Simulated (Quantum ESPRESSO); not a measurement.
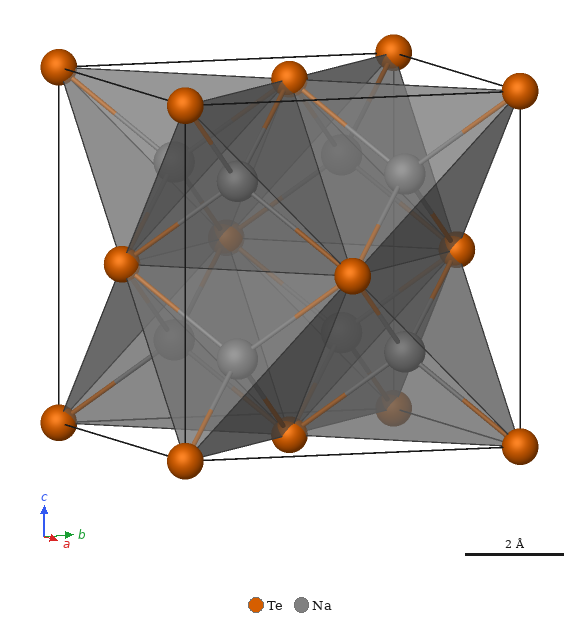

**Figure 1.** The input geometry (polyhedral view of the cell 4 times as large as that of the calculation, set on its symmetry axes, seen slightly off an axis; polyhedra are completed across the faces of the cell). An atom can appear more than once, as a periodic image.

## Band-structure run of Na2Te (part 1 of 2)

- system: Na2Te (3 atoms in the cell)
- method: Kohn-Sham DFT of a periodic cell, r2SCAN, SG15 PBE 1.2, no spin polarisation (Quantum ESPRESSO 7.5)

The structure derives from an entry of the Crystallography Open Database.

## The input
```
&CONTROL
  calculation = 'scf'
  prefix = 'pwscf'
  outdir = './tmp'
  pseudo_dir = './pseudo'
  tprnfor = .true.
  tstress = .true.
  disk_io = 'low'
/
&SYSTEM
  ibrav = 0
  nat = 3
  ntyp = 2
  ecutwfc = 70
  nbnd = 25
  input_dft = 'r2scan'
  occupations = 'smearing'
  smearing = 'fd'
  degauss = 0.00367493
  nosym = .true.
/
&ELECTRONS
  conv_thr = 1d-08
  electron_maxstep = 120
  mixing_beta = 0.5
/
ATOMIC_SPECIES
Te   127.6000 Te_ONCV_PBE-1.2.upf
Na    22.9898 Na_ONCV_PBE-1.2.upf
CELL_PARAMETERS angstrom
   0.0000000000    3.6570000000    3.6570000000
   3.6570000000    0.0000000000    3.6570000000
   3.6570000000    3.6570000000    0.0000000000
ATOMIC_POSITIONS crystal
Te     0.0000000000    0.0000000000    0.0000000000
Na     0.7500000000    0.7500000000    0.7500000000
Na     0.2500000000    0.2500000000    0.2500000000
K_POINTS automatic
4 4 4 0 0 0
```

## File bands.in
```
&CONTROL
  calculation = 'bands'
  prefix = 'pwscf'
  outdir = './tmp'
  pseudo_dir = './pseudo'
  disk_io = 'low'
  verbosity = 'high'
/
&SYSTEM
  ibrav = 0
  nat = 3
  ntyp = 2
  ecutwfc = 70
  nbnd = 25
  input_dft = 'r2scan'
  occupations = 'smearing'
  smearing = 'fd'
  degauss = 0.00367493
  nosym = .true.
/
&ELECTRONS
  conv_thr = 1d-08
  electron_maxstep = 120
  mixing_beta = 0.5
  diago_full_acc = .true.
  startingwfc = 'random'
/
ATOMIC_SPECIES
Te   127.6000 Te_ONCV_PBE-1.2.upf
Na    22.9898 Na_ONCV_PBE-1.2.upf
CELL_PARAMETERS angstrom
   0.0000000000    3.6570000000    3.6570000000
   3.6570000000    0.0000000000    3.6570000000
   3.6570000000    3.6570000000    0.0000000000
ATOMIC_POSITIONS crystal
Te     0.0000000000    0.0000000000    0.0000000000
Na     0.7500000000    0.7500000000    0.7500000000
Na     0.2500000000    0.2500000000    0.2500000000
K_POINTS crystal
60
 0.0000000000  0.0000000000  0.0000000000 1
 0.0625000000  0.0000000000  0.0625000000 1
 0.1250000000  0.0000000000  0.1250000000 1
 0.1875000000  0.0000000000  0.1875000000 1
 0.2500000000  0.0000000000  0.2500000000 1
 0.3125000000  0.0000000000  0.3125000000 1
 0.3750000000  0.0000000000  0.3750000000 1
 0.4375000000  0.0000000000  0.4375000000 1
 0.5000000000  0.0000000000  0.5000000000 1
 0.5000000000  0.0625000000  0.5625000000 1
 0.5000000000  0.1250000000  0.6250000000 1
 0.5000000000  0.1875000000  0.6875000000 1
 0.5000000000  0.2500000000  0.7500000000 1
 0.4375000000  0.3125000000  0.7500000000 1
 0.3750000000  0.3750000000  0.7500000000 1
 0.3375000000  0.3375000000  0.6750000000 1
 0.3000000000  0.3000000000  0.6000000000 1
 0.2625000000  0.2625000000  0.5250000000 1
 0.2250000000  0.2250000000  0.4500000000 1
 0.1875000000  0.1875000000  0.3750000000 1
 0.1500000000  0.1500000000  0.3000000000 1
 0.1125000000  0.1125000000  0.2250000000 1
 0.0750000000  0.0750000000  0.1500000000 1
 0.0375000000  0.0375000000  0.0750000000 1
 0.0000000000  0.0000000000  0.0000000000 1
 0.0625000000  0.0625000000  0.0625000000 1
 0.1250000000  0.1250000000  0.1250000000 1
 0.1875000000  0.1875000000  0.1875000000 1
 0.2500000000  0.2500000000  0.2500000000 1
 0.3125000000  0.3125000000  0.3125000000 1
 0.3750000000  0.3750000000  0.3750000000 1
 0.4375000000  0.4375000000  0.4375000000 1
 0.5000000000  0.5000000000  0.5000000000 1
 0.5250000000  0.4500000000  0.5250000000 1
 0.5500000000  0.4000000000  0.5500000000 1
 0.5750000000  0.3500000000  0.5750000000 1
 0.6000000000  0.3000000000  0.6000000000 1
 0.6250000000  0.2500000000  0.6250000000 1
 0.5833333333  0.2500000000  0.6666666667 1
 0.5416666667  0.2500000000  0.7083333333 1
 0.5000000000  0.2500000000  0.7500000000 1
 0.5000000000  0.2857142857  0.7142857143 1
 0.5000000000  0.3214285714  0.6785714286 1
 0.5000000000  0.3571428571  0.6428571429 1
 0.5000000000  0.3928571429  0.6071428571 1
 0.5000000000  0.4285714286  0.5714285714 1
 0.5000000000  0.4642857143  0.5357142857 1
 0.5000000000  0.5000000000  0.5000000000 1
 0.4821428571  0.4821428571  0.5357142857 1
 0.4642857143  0.4642857143  0.5714285714 1
 0.4464285714  0.4464285714  0.6071428571 1
 0.4285714286  0.4285714286  0.6428571429 1
 0.4107142857  0.4107142857  0.6785714286 1
 0.3928571429  0.3928571429  0.7142857143 1
 0.3750000000  0.3750000000  0.7500000000 1
 0.6250000000  0.2500000000  0.6250000000 1
 0.5937500000  0.1875000000  0.5937500000 1
 0.5625000000  0.1250000000  0.5625000000 1
 0.5312500000  0.0625000000  0.5312500000 1
 0.5000000000  0.0000000000  0.5000000000 1
```

Machine: 2 threads of Intel Xeon (Granite Rapids), 128 GiB of memory available, shared host.

Command:
```bash
OMP_NUM_THREADS=1 mpirun -n 2 pw.x -nk 2 -in pw.in > pw.out
OMP_NUM_THREADS=1 mpirun -n 2 pw.x -nk 2 -in bands.in > bands.out
```

## Output
```
This program is part of the open-source Quantum ESPRESSO suite
     for quantum simulation of materials; please cite
         "P. Giannozzi et al., J. Phys.:Condens. Matter 21 395502 (2009);
         "P. Giannozzi et al., J. Phys.:Condens. Matter 29 465901 (2017);
         "P. Giannozzi et al., J. Chem. Phys. 152 154105 (2020);
          URL
     in publications or presentations arising from this work. More details at

     IMPORTANT: XC functional enforced from input :
     Exchange-correlation= R2SCAN
                           (   0   0   0   0   0 497 498)
     Any further DFT definition will be discarded
     Please, verify this is what you really want

     K-points division:     npool     =       2
     Subspace diagonalization in iterative solution of the eigenvalue problem:
     a serial algorithm will be used

     G-vector sticks info
     --------------------
     sticks:   dense  smooth     PW     G-vecs:    dense   smooth      PW
     Sum        1831    1831    517                51913    51913    7991

     Using Slab Decomposition

     bravais-lattice index     =            0
     lattice parameter (alat)  =       9.7732  a.u.
     unit-cell volume          =     660.0875 (a.u.)^3
     number of atoms/cell      =            3
     number of atomic types    =            2
     number of electrons       =        34.00
     number of Kohn-Sham states=           25
     kinetic-energy cutoff     =      70.0000  Ry
     charge density cutoff     =     280.0000  Ry
     scf convergence threshold =      1.0E-08
     mixing beta               =       0.5000
     number of iterations used =            8  plain     mixing
     Exchange-correlation= R2SCAN
                           (   0   0   0   0   0 497 498)

     celldm(1)=   9.773246  celldm(2)=   0.000000  celldm(3)=   0.000000
     celldm(4)=   0.000000  celldm(5)=   0.000000  celldm(6)=   0.000000

     crystal axes: (cart. coord. in units of alat)
               a(1) = (   0.000000   0.707107   0.707107 )
               a(2) = (   0.707107   0.000000   0.707107 )
               a(3) = (   0.707107   0.707107   0.000000 )

     reciprocal axes: (cart. coord. in units 2 pi/alat)
               b(1) = ( -0.707107  0.707107  0.707107 )
               b(2) = (  0.707107 -0.707107  0.707107 )
               b(3) = (  0.707107  0.707107 -0.707107 )

     PseudoPot. # 1 for Te read from file:
     Te_ONCV_PBE-1.2.upf
     Pseudo is Norm-conserving, Zval = 16.0
     Generated using ONCVPSP code by D. R. Hamann
     Using radial grid of  602 points,  6 beta functions with:
                l(1) =   0
                l(2) =   0
                l(3) =   1
                l(4) =   1
                l(5) =   2
                l(6) =   2

     PseudoPot. # 2 for Na read from file:
     Na_ONCV_PBE-1.2.upf
     Pseudo is Norm-conserving, Zval =  9.0
     Generated using ONCVPSP code by D. R. Hamann
     Using radial grid of  602 points,  4 beta functions with:
                l(1) =   0
                l(2) =   0
                l(3) =   1
                l(4) =   1

     atomic species   valence    mass     pseudopotential
     Te               16.00   127.60000     Te( 1.00)
     Na                9.00    22.98980     Na( 1.00)

     No symmetry found

   Cartesian axes

     site n.     atom                  positions (alat units)
         1        Te     tau(   1) = (   0.0000000   0.0000000   0.0000000  )
         2        Na     tau(   2) = (   1.0606602   1.0606602   1.0606602  )
         3        Na     tau(   3) = (   0.3535534   0.3535534   0.3535534  )

     number of k points=    36  Fermi-Dirac smearing, width (Ry)=  0.0037
                       cart. coord. in units 2pi/alat
        k(    1) = (   0.0000000   0.0000000   0.0000000), wk =   0.0312500
        k(    2) = (   0.1767767   0.1767767  -0.1767767), wk =   0.0625000
        k(    3) = (  -0.3535534  -0.3535534   0.3535534), wk =   0.0312500
        k(    4) = (   0.1767767  -0.1767767   0.1767767), wk =   0.0625000
        k(    5) = (   0.3535534   0.0000000   0.0000000), wk =   0.0625000
        k(    6) = (  -0.1767767  -0.5303301   0.5303301), wk =   0.0625000
        k(    7) = (   0.0000000  -0.3535534   0.3535534), wk =   0.0625000
        k(    8) = (  -0.3535534   0.3535534  -0.3535534), wk =   0.0312500
        k(    9) = (  -0.1767767   0.5303301  -0.5303301), wk =   0.0625000
        k(   10) = (  -0.7071068   0.0000000   0.0000000), wk =   0.0312500
        k(   11) = (  -0.1767767   0.1767767   0.1767767), wk =   0.0625000
        k(   12) = (   0.0000000   0.3535534   0.0000000), wk =   0.0625000
        k(   13) = (  -0.5303301  -0.1767767   0.5303301), wk =   0.0625000
        k(   14) = (  -0.3535534   0.0000000   0.3535534), wk =   0.0625000
        k(   15) = (   0.0000000   0.0000000   0.3535534), wk =   0.0625000
        k(   16) = (   0.1767767   0.1767767   0.1767767), wk =   0.0625000
        k(   17) = (  -0.3535534  -0.3535534   0.7071068), wk =   0.0625000
        k(   18) = (  -0.1767767  -0.1767767   0.5303301), wk =   0.0625000
        k(   19) = (  -0.5303301   0.5303301  -0.1767767), wk =   0.0625000
        k(   20) = (  -0.3535534   0.7071068  -0.3535534), wk =   0.0625000
        k(   21) = (  -0.8838835   0.1767767   0.1767767), wk =   0.0625000
        k(   22) = (  -0.7071068   0.3535534   0.0000000), wk =   0.0625000
        k(   23) = (  -0.3535534   0.3535534   0.0000000), wk =   0.0625000
        k(   24) = (  -0.1767767   0.5303301  -0.1767767), wk =   0.0625000
        k(   25) = (  -0.7071068   0.0000000   0.3535534), wk =   0.0625000
        k(   26) = (  -0.5303301   0.1767767   0.1767767), wk =   0.0625000
        k(   27) = (   0.3535534  -0.3535534  -0.3535534), wk =   0.0312500
        k(   28) = (   0.5303301  -0.1767767  -0.5303301), wk =   0.0625000
        k(   29) = (   0.0000000  -0.7071068   0.0000000), wk =   0.0312500
        k(   30) = (   0.5303301  -0.5303301  -0.1767767), wk =   0.0625000
        k(   31) = (   0.7071068  -0.3535534  -0.3535534), wk =   0.0625000
        k(   32) = (   0.1767767  -0.8838835   0.1767767), wk =   0.0625000
        k(   33) = (   0.3535534  -0.7071068   0.0000000), wk =   0.0625000
        k(   34) = (   0.0000000   0.0000000  -0.7071068), wk =   0.0312500
        k(   35) = (   0.1767767   0.1767767  -0.8838835), wk =   0.0625000
        k(   36) = (  -0.3535534  -0.3535534  -0.3535534), wk =   0.0312500

     Dense  grid:    51913 G-vectors     FFT dimensions: (  54,  54,  54)

     WARNING: libxc functional with ID  497 depends
      on external parameters: check the user_guide of
      QE if you need to modify them or to check their
      default values.

     WARNING: libxc functional with ID  498 depends
      on external parameters: check the user_guide of
      QE if you need to modify them or to check their
      default values.

     Initial potential from superposition of free atoms

     starting charge      33.6878, renormalised to      34.0000
     Starting wfcs are random

     Self-consistent Calculation

     iteration #  1     ecut=    70.00 Ry     beta= 0.50
     Davidson diagonalization with overlap
     ethr =  1.00E-02,  avg # of iterations =  8.3

     total energy              =    -344.55730998 Ry
     estimated scf accuracy    <      86.43846920 Ry

     iteration #  2     ecut=    70.00 Ry     beta= 0.50
     Davidson diagonalization with overlap
     ethr =  1.00E-02,  avg # of iterations =  1.0

     total energy              =    -344.77992473 Ry
     estimated scf accuracy    <      22.46334467 Ry

     iteration #  3     ecut=    70.00 Ry     beta= 0.50
     Davidson diagonalization with overlap
     ethr =  1.00E-02,  avg # of iterations =  1.0

     total energy              =    -344.78956893 Ry
     estimated scf accuracy    <       0.01604014 Ry

     iteration #  4     ecut=    70.00 Ry     beta= 0.50
     Davidson diagonalization with overlap
     ethr =  4.72E-05,  avg # of iterations =  7.1

     total energy              =    -344.79029802 Ry
     estimated scf accuracy    <       0.00707711 Ry

     iteration #  5     ecut=    70.00 Ry     beta= 0.50
     Davidson diagonalization with overlap
     ethr =  2.08E-05,  avg # of iterations =  1.1

     total energy              =    -344.79030361 Ry
     estimated scf accuracy    <       0.00242748 Ry

     iteration #  6     ecut=    70.00 Ry     beta= 0.50
     Davidson diagonalization with overlap
     ethr =  7.14E-06,  avg # of iterations =  2.2

     total energy              =    -344.79031657 Ry
     estimated scf accuracy    <       0.00003059 Ry

     iteration #  7     ecut=    70.00 Ry     beta= 0.50
     Davidson diagonalization with overlap
     ethr =  9.00E-08,  avg # of iterations =  1.4

     total energy              =    -344.79031695 Ry
     estimated scf accuracy    <       0.00000562 Ry

     iteration #  8     ecut=    70.00 Ry     beta= 0.50
     Davidson diagonalization with overlap
     ethr =  1.65E-08,  avg # of iterations =  1.0

     total energy              =    -344.79031703 Ry
     estimated scf accuracy    <       0.00000023 Ry

     iteration #  9     ecut=    70.00 Ry     beta= 0.50
     Davidson diagonalization with overlap
     ethr =  6.74E-10,  avg # of iterations =  1.8

     End of self-consistent calculation

          k = 0.0000 0.0000 0.0000 (  6423 PWs)   bands (ev):

   -50.7385 -50.7358 -31.0401 -31.0401 -31.0401 -31.0292 -31.0292 -20.9533
   -20.9533 -20.9533 -20.9366 -20.9366 -20.9366  -6.7225   2.8976   2.8976
     2.8976   5.4480   9.3672   9.3672   9.3672  11.1289  11.1291  12.4913
    12.4913

          k = 0.1768 0.1768-0.1768 (  6525 PWs)   bands (ev):

   -50.7383 -50.7369 -31.0400 -31.0400 -31.0400 -31.0292 -31.0292 -20.9518
   -20.9510 -20.9510 -20.9399 -20.9392 -20.9392  -6.6183   1.8526   2.8025
     2.8025   6.6290   9.1182   9.4147   9.4147  10.7818  10.7818  11.6098
    14.8328

          k =-0.3536-0.3536 0.3536 (  6478 PWs)   bands (ev):
```

The r2SCAN band structure behind this (3 atoms in its input) needed 3.2 min on 2 MPI ranks of Intel Xeon 6975P-C (Granite Rapids). The machine was shared with other jobs, which can slow a run.
